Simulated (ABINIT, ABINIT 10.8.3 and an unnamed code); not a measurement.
## BaTiO3 (P4mm): one GW calculation in two programs

Wanted: a cross-check of GW on BaTiO3 (P4mm) between programs and kinds of potentials.

Main program and level: ABINIT 10.8.3 and the unnamed code; PBE and many-body steps on it, plane waves.

## Step 1: The starting structure

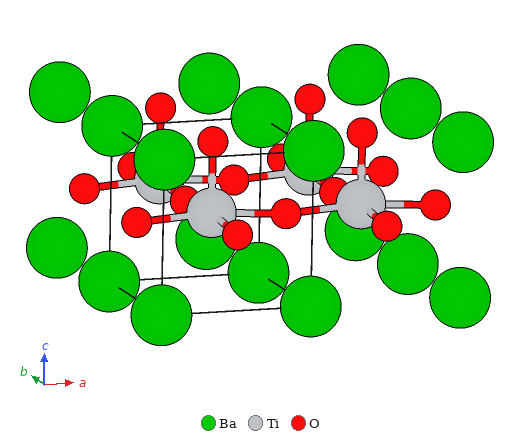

The starting structure, seen slightly off an axis (barium green, titanium light grey, oxygen red). 2×2×1 cells are drawn. Some periodic images of atoms are drawn too.

The cell and positions come from the Crystallography Open Database and are kept as given unless a step says otherwise. Spin-orbit coupling is left out unless a step names it.

## Step 2: Empty states on the mesh, 4×4×4 mesh, 322 bands

This step: ABINIT 10.8.3; DFT, PBE, plane waves, norm-conserving pseudopotentials.

The sums over transitions need many empty states on a uniform mesh; this step solves for them.

File run.abi:

```
acell 3*1.0 Angstrom
rprim 
  3.990480000000 0.000000000000 0.000000000000
  0.000000000000 3.990480000000 0.000000000000
  0.000000000000 0.000000000000 4.023030000000
ntypat 3
znucl 56 22 8
natom 5
typat 1 2 3 3 3
xred 
  0.000000000000 0.000000000000 0.000000000000
  0.500000000000 0.500000000000 0.522000000000
  0.500000000000 0.500000000000 0.979000000000
  0.500000000000 0.000000000000 0.488000000000
  0.000000000000 0.500000000000 0.488000000000
pp_dirpath "pseudos"
pseudos "Ba.upf, Ti.upf, O.upf"
ecut 38
ngkpt 4 4 4
nshiftk 1
shiftk 0 0 0
kptopt 1
chksymbreak 0
irdden 1
istwfk *1
nband 322
prtvol 0
optdriver 6
gwr_task "HDIAGO"
paral_kgb 0
occopt 1
indata_prefix "in"
outdata_prefix "out"
tmpdata_prefix "tmp"
```

Command:

```console
OMP_NUM_THREADS=1 mpirun -n 4 abinit run.abi > log
```

Output:

```text
.Version 10.8.3 of ABINIT. v10.8.2 released Aug 2026.

 Symmetries : space group P4 m m (# 99); Bravais tP (primitive tetrag.)
[... echo of the input left out ...]
== DATASET  1 ==================================================================
-   mpi_nproc: 4, omp_nthreads: 1 (-1 if OMP is not activated)

--- !DatasetInfo
iteration_state: {dtset: 1, }
dimensions: {natom: 5, nkpt: 18, mband: 322, nsppol: 1, nspinor: 1, nspden: 1, mpw: 4868, }
cutoff_energies: {ecut:  38.0, pawecutdg:  -1.0, }
[...]
Indirect band gap semiconductor
 Fundamental gap:     1.851 (eV)
   VBM:     6.718 (eV) at k: [ 5.0000E-01,  5.0000E-01,  5.0000E-01]
   CBM:     8.569 (eV) at k: [ 0.0000E+00,  0.0000E+00,  0.0000E+00]
 Direct gap:         2.222 (eV) at k: [ 0.0000E+00,  0.0000E+00,  0.0000E+00]

== END DATASET(S) ==============================================================
================================================================================

 -outvars: echo values of variables after computation  --------
           etotal      0.0000000000E+00
            nband         322
             nkpt          18
          spgroup          99
 [... the other variables as echoed above ...]

 Calculation completed.
```

Wall time 6.7 min (4 MPI ranks of Arm Neoverse V1, shared host); peak memory 5.3 GiB; 27 min of CPU time.

Numbers from this step:

```
gap                                                           : 1.851 eV
k of the valence top                                          : 0.5, 0.5, 0.5
k of the conduction bottom                                    : 0, 0, 0
least direct gap                                              : 2.222 eV
k points computed                                             : 18
lowest point of the top converged band, above the valence top : 145.1917 eV
```

On this mesh the gap is 1.851 eV.

The density comes from a self-consistent run that is not shown.

## Step 3: Screening, 4×4×4 mesh, 140 bands, screening to 141.5 eV

The RPA dielectric matrix is built and inverted for each q.

This step: RPA screening on PBE, plane waves, norm-conserving pseudopotentials.

Changes to run.abi since step 2:

```diff
@@ -23,10 +23,11 @@
 chksymbreak 0
-irdden 1
 istwfk *1
-nband 322
-prtvol 0
-optdriver 6
-gwr_task "HDIAGO"
-paral_kgb 0
 occopt 1
+irdwfk 1
+optdriver 3
+nband 140
+ecuteps 5.2
+inclvkb 2
+awtr 1
+symchi 1
 indata_prefix "in"
```

Output:

```text
.Version 10.8.3 of ABINIT. v10.8.2 released Aug 2026.

 Symmetries : space group P4 m m (# 99); Bravais tP (primitive tetrag.)
[... echo of the input left out ...]
== DATASET  1 ==================================================================
-   mpi_nproc: 4, omp_nthreads: 1 (-1 if OMP is not activated)

--- !DatasetInfo
iteration_state: {dtset: 1, }
dimensions: {natom: 5, nkpt: 18, mband: 140, nsppol: 1, nspinor: 1, nspden: 1, mpw: 4868, }
cutoff_energies: {ecut:  38.0, pawecutdg:  -1.0, }
electrons: {nelect:   4.00000000E+01, charge:   0.00000000E+00, occopt:   1.00000000E+00, tsmear:   1.00000000E-02, }

 SCREENING: Calculation of the susceptibility and dielectric matrices

 Based on a program developped by R.W. Godby, V. Olevano, G. Onida, and L. Reining.
 Incorporated in ABINIT by V. Olevano, G.-M. Rignanese, and M. Torrent.
.Using double precision arithmetic ; gwpc =  8

[... cell and pseudopotentials left out ...]
--------------------------------------------------------------------------------

 ==== K-mesh for the wavefunctions ====
 Number of points in the irreducible wedge :    18
[... list of points left out ...]
 Together with  8 symmetry operations and time-reversal symmetry
 yields    64 points in the full Brillouin Zone.

 ==== Q-mesh for the screening function ====
 Number of points in the irreducible wedge :    18
[... list of points left out ...]
 Together with  8 symmetry operations and time-reversal symmetry
 yields    64 points in the full Brillouin Zone.

 setmesh: FFT mesh size selected  =    30x   30x   30
          total number of points  =        27000

 vcoul_init : cutoff-mode = AUXILIARY_FUNCTION
 q-points for optical limit:   1
     1)      0.000010    0.000020    0.000030

- screening: taking advantage of time-reversal symmetry
- Maximum band index for partially occupied states nbvw = 20
- Remaining bands to be divided among processors   nbcw = 120
- Number of bands treated by each node ~30

 Number of electrons calculated from density =   40.0000; Expected =   40.0000
 average of density, n =  0.092525
 r_s =    1.3716
 omega_plasma =   29.3417 [eV]

 calculating chi0 at frequencies [eV] :
  1    0.000000E+00    0.000000E+00
  2    0.000000E+00    2.934172E+01

--------------------------------------------------------------------------------
  q-point number  1        q = ( 0.000000, 0.000000, 0.000000) [r.l.u.]
--------------------------------------------------------------------------------
[... chi0 elements left out ...]
 For q-point:  0.000010 0.000020 0.000030
  dielectric constant =   5.8014
  dielectric constant without local fields =   6.4321

  Average fulfillment of the sum rule on Im[epsilon] for q-point    1 :     68.46  [%]
[... wings left out ...]
  q-point number  2        q = ( 0.250000, 0.000000, 0.000000) [r.l.u.]
--------------------------------------------------------------------------------
[... chi0 elements left out ...]
  Average fulfillment of the sum rule on Im[epsilon] for q-point    2 :     79.20  [%]

 [... 16 further q-points ...]
```

Run time: 3.8 min. Hardware: 4 MPI ranks; peak memory 2.1 GiB; 15 min of CPU time.

This step gave:

- ε∞ with local fields, on this mesh, along the program's q direction: 5.801
- the same without local fields: 6.432
- plasma frequency: 29.34 eV
- plane waves in the screening matrix: 251

Local fields lower ε∞ by 10 %. On a Γ-centred mesh this coarse the value itself is usually too large, while a short band sum pulls it down.

## Step 4: ABINIT, norm-conserving, Godby-Needs plasmon pole

The self-energy is evaluated for the states that the input lists, and the levels follow from it, in one-shot runs by the linearised quasiparticle equation.

This step: G0W0 on PBE, plane waves, norm-conserving pseudopotentials.

Changes to run.abi since step 3:

```diff
@@ -26,8 +26,17 @@
 irdwfk 1
-optdriver 3
+optdriver 4
 nband 140
+gwcalctyp 0
+ecutsigx 38
+symsigma 1
+nkptgw 2
+kptgw 
+  0.5000000000 0.5000000000 0.5000000000
+  0.0000000000 0.0000000000 0.0000000000
+bdgw 
+  18 23
+  19 23
 ecuteps 5.2
-inclvkb 2
-awtr 1
-symchi 1
+irdscr 1
+ppmodel 1
 indata_prefix "in"
```

Output:

```text
.Version 10.8.3 of ABINIT. v10.8.2 released Aug 2026.

 Symmetries : space group P4 m m (# 99); Bravais tP (primitive tetrag.)
[... echo of the input left out ...]
== DATASET  1 ==================================================================
-   mpi_nproc: 4, omp_nthreads: 1 (-1 if OMP is not activated)

--- !DatasetInfo
iteration_state: {dtset: 1, }
dimensions: {natom: 5, nkpt: 18, mband: 140, nsppol: 1, nspinor: 1, nspden: 1, mpw: 4868, }
cutoff_energies: {ecut:  38.0, pawecutdg:  -1.0, }
electrons: {nelect:   4.00000000E+01, charge:   0.00000000E+00, occopt:   1.00000000E+00, tsmear:   1.00000000E-02, }

 SIGMA: Calculation of the GW corrections

 Based on a program developped by R.W. Godby, V. Olevano, G. Onida, and L. Reining.
 Incorporated in ABINIT by V. Olevano, G.-M. Rignanese, and M. Torrent.
.Using double precision arithmetic ; gwpc =  8

[... cell and pseudopotentials left out ...]
--------------------------------------------------------------------------------

 ==== K-mesh for the wavefunctions ====
 Number of points in the irreducible wedge :    18
[... list of points left out ...]
 Together with  8 symmetry operations and time-reversal symmetry
 yields    64 points in the full Brillouin Zone.

 ==== Q-mesh for screening function ====
 Number of points in the irreducible wedge :    18
[... list of points left out ...]
 Together with  8 symmetry operations and time-reversal symmetry
 yields    64 points in the full Brillouin Zone.

 vcoul_init : cutoff-mode = AUXILIARY_FUNCTION
 q-points for optical limit:   1
     1)      0.000010    0.000020    0.000030
 setmesh: FFT mesh size selected  =    45x   45x   45
          total number of points  =        91125

 Number of electrons calculated from density =   40.0000; Expected =   40.0000
 average of density, n =  0.092525
 r_s =    1.3716
 omega_plasma =   29.3417 [eV]

 === KS Band Gaps ===
  >>>> For spin  1
   Minimum direct gap =   2.2217 [eV], located at k-point      :   0.0000  0.0000  0.0000
   Fundamental gap    =   1.8512 [eV], Top of valence bands at :   0.5000  0.5000  0.5000
                                       Bottom of conduction at :   0.0000  0.0000  0.0000
 SIGMA fundamental parameters:
 PLASMON POLE MODEL  1
 number of plane-waves for SigmaX                 4865
 number of plane-waves for SigmaC and W            251
 number of plane-waves for wavefunctions          4865
 number of bands                                   140
 number of independent spin polarizations            1
 number of spinorial components                      1
 number of k-points in IBZ                          18
 number of q-points in IBZ                          18
 number of symmetry operations                       8
 number of k-points in BZ                           64
 number of q-points in BZ                           64
 number of frequencies for dSigma/dE                 9
 frequency step for dSigma/dE [eV]                0.25
 number of omega for Sigma on real axis              0
 max omega for Sigma on real axis  [eV]           0.00
 zcut for avoiding poles [eV]                     0.10

 EPSILON^-1 parameters (SCR file):
 dimension of the eps^-1 matrix on file            251
 dimension of the eps^-1 matrix used               251
 number of plane-waves for wavefunctions          4865
 number of bands                                   140
 number of q-points in IBZ                          18
 number of frequencies                               2
 number of real frequencies                          1
 number of imag frequencies                          1

 matrix elements of self-energy operator (all in [eV])

 Perturbative Calculation

--- !SelfEnergy_ee
iteration_state: {dtset: 1, }
kpoint     : [   0.500,    0.500,    0.500, ]
spin       : 1
KS_gap     :    4.248
QP_gap     :    6.080
Delta_QP_KS:    1.832
data: !SigmaeeData |
     Band     E0 <VxcDFT>   SigX SigC(E0)      Z dSigC/dE  Sig(E)    E-E0       E
       18   6.542 -19.963 -24.993   4.955   0.766  -0.306 -20.021  -0.057   6.484
       19   6.542 -19.963 -24.993   4.955   0.766  -0.306 -20.021  -0.057   6.484
       20   6.718 -20.008 -25.051   5.008   0.764  -0.309 -20.034  -0.027   6.691
       21  10.965 -21.853 -13.090  -6.336   0.744  -0.344 -20.048   1.805  12.771
       22  10.977 -21.854 -13.211  -6.171   0.743  -0.345 -20.017   1.837  12.815
       23  10.977 -21.854 -13.211  -6.171   0.743  -0.345 -20.017   1.837  12.815

--- !SelfEnergy_ee
iteration_state: {dtset: 1, }
kpoint     : [   0.000,    0.000,    0.000, ]
spin       : 1
KS_gap     :    2.222
QP_gap     :    3.741
Delta_QP_KS:    1.519
data: !SigmaeeData |
     Band     E0 <VxcDFT>   SigX SigC(E0)      Z dSigC/dE  Sig(E)    E-E0       E
       19   6.347 -20.006 -24.534   4.475   0.771  -0.298 -20.047  -0.042   6.306
       20   6.347 -20.006 -24.534   4.475   0.771  -0.298 -20.047  -0.042   6.306
       21   8.569 -18.775 -11.365  -5.517   0.781  -0.281 -17.297   1.477  10.046
       22   8.936 -19.060 -12.059  -5.074   0.779  -0.284 -17.559   1.502  10.438
       23   8.936 -19.060 -12.059  -5.074   0.779  -0.284 -17.559   1.502  10.438

== END DATASET(S) ==============================================================
================================================================================

 -outvars: echo values of variables after computation  --------
           etotal      0.0000000000E+00
            nband         140
             nkpt          18
          spgroup          99
 [... the other variables as echoed above ...]

 Calculation completed.
```

The job ended after 27 s (4 MPI ranks; peak memory 1.8 GiB).

Numbers from this step:

* G0W0 gap on the points computed: 3.355 eV
* starting gap on the mesh: 1.851 eV
* k of the valence top: 0.5, 0.5, 0.5
* k of the conduction bottom: 0, 0, 0
* Z at the valence top: 0.764
* Z at the conduction bottom: 0.781
* least direct G0W0 gap on the computed points: 3.740 eV

The gap on the mesh goes from 1.85 eV to 3.35 eV, a correction of +1.50 eV.

## Step 5: Screening, 4×4×4 mesh, 140 bands, screening to 141.5 eV

This step: RPA screening on PBE, plane waves, norm-conserving pseudopotentials.

Changes to run.abi since step 4:

```diff
@@ -26,17 +26,14 @@
 irdwfk 1
-optdriver 4
+optdriver 3
 nband 140
-gwcalctyp 0
-ecutsigx 38
-symsigma 1
-nkptgw 2
-kptgw 
-  0.5000000000 0.5000000000 0.5000000000
-  0.0000000000 0.0000000000 0.0000000000
-bdgw 
-  18 23
-  19 23
 ecuteps 5.2
-irdscr 1
-ppmodel 1
+inclvkb 2
+awtr 1
+symchi 1
+gwcalctyp 2
+nfreqre 16
+freqremax 40 eV
+nfreqim 8
+spmeth 1
+nomegasf 120
 indata_prefix "in"
```

Output:

```text
.Version 10.8.3 of ABINIT. v10.8.2 released Aug 2026.

 Symmetries : space group P4 m m (# 99); Bravais tP (primitive tetrag.)
[... echo of the input left out ...]
== DATASET  1 ==================================================================
-   mpi_nproc: 4, omp_nthreads: 1 (-1 if OMP is not activated)

--- !DatasetInfo
iteration_state: {dtset: 1, }
dimensions: {natom: 5, nkpt: 18, mband: 140, nsppol: 1, nspinor: 1, nspden: 1, mpw: 4868, }
cutoff_energies: {ecut:  38.0, pawecutdg:  -1.0, }
electrons: {nelect:   4.00000000E+01, charge:   0.00000000E+00, occopt:   1.00000000E+00, tsmear:   1.00000000E-02, }

 SCREENING: Calculation of the susceptibility and dielectric matrices

 Based on a program developped by R.W. Godby, V. Olevano, G. Onida, and L. Reining.
 Incorporated in ABINIT by V. Olevano, G.-M. Rignanese, and M. Torrent.
.Using double precision arithmetic ; gwpc =  8

[... cell and pseudopotentials left out ...]
--------------------------------------------------------------------------------

 ==== K-mesh for the wavefunctions ====
 Number of points in the irreducible wedge :    18
[... list of points left out ...]
 Together with  8 symmetry operations and time-reversal symmetry
 yields    64 points in the full Brillouin Zone.

 ==== Q-mesh for the screening function ====
 Number of points in the irreducible wedge :    18
[... list of points left out ...]
 Together with  8 symmetry operations and time-reversal symmetry
 yields    64 points in the full Brillouin Zone.

 setmesh: FFT mesh size selected  =    30x   30x   30
          total number of points  =        27000

 vcoul_init : cutoff-mode = AUXILIARY_FUNCTION
 q-points for optical limit:   1
     1)      0.000010    0.000020    0.000030

- screening: taking advantage of time-reversal symmetry
- Maximum band index for partially occupied states nbvw = 20
- Remaining bands to be divided among processors   nbcw = 120
- Number of bands treated by each node ~30

 Number of electrons calculated from density =   40.0000; Expected =   40.0000
 average of density, n =  0.092525
 r_s =    1.3716
 omega_plasma =   29.3417 [eV]

 calculating chi0 at frequencies [eV] :
  1    0.000000E+00    0.000000E+00
  2    2.666667E+00    0.000000E+00
  3    5.333333E+00    0.000000E+00
[...]
23    0.000000E+00    7.472825E+01
 24    0.000000E+00    1.052182E+02

--------------------------------------------------------------------------------
  q-point number  1        q = ( 0.000000, 0.000000, 0.000000) [r.l.u.]
--------------------------------------------------------------------------------
[... chi0 elements left out ...]
  [... further frequencies ...]

 No. of calculated frequencies >  15, stop printing
 For q-point:  0.000010 0.000020 0.000030
  dielectric constant =   5.8820
  dielectric constant without local fields =   6.5263

  Average fulfillment of the sum rule on Im[epsilon] for q-point    1 :     68.46  [%]
[... wings left out ...]
  q-point number  2        q = ( 0.250000, 0.000000, 0.000000) [r.l.u.]
--------------------------------------------------------------------------------
[... chi0 elements left out ...]
  [... further frequencies ...]

 No. of calculated frequencies >  15, stop printing
  Average fulfillment of the sum rule on Im[epsilon] for q-point    2 :     79.21  [%]

 [... 16 further q-points ...]
```

Run time: 6 min. Hardware: 4 MPI ranks; peak memory 2.5 GiB; 24 min of CPU time.

Numbers from this step:

```
ε∞ with local fields, on this mesh, along the program's q direction : 5.882
the same without local fields                                       : 6.526
plasma frequency                                                    : 29.34 eV
plane waves in the screening matrix                                 : 251
```

(Continued in part 2 of 3.)

[Paths, hosts, dates, memory and timing lines, banners, echoed tables and standing remarks are left out of the program output.]

[Logs are printed without paths, hosts, clocks, repeated set-up lines and the standing remarks that a program may print on its own settings, such as how far it seeks lower states.]

[Runs of the session that timed out or met a known fault of the program may be left out.]

[Hosts, paths, dates, database ids (printed as entryN), source tags and the programs' standing remarks are cut or masked in the printed files.]

[G0W0 gaps are taken among the corrected bands and points alone; a level outside them can change the order at an edge.]

[Where the unnamed code stands beside ABINIT at settings called matched, ABINIT's density can come from a denser mesh and the files from another edition; pairs whose starting gaps differed by over 0.03 eV were left out, so agreement reads better than it is.]
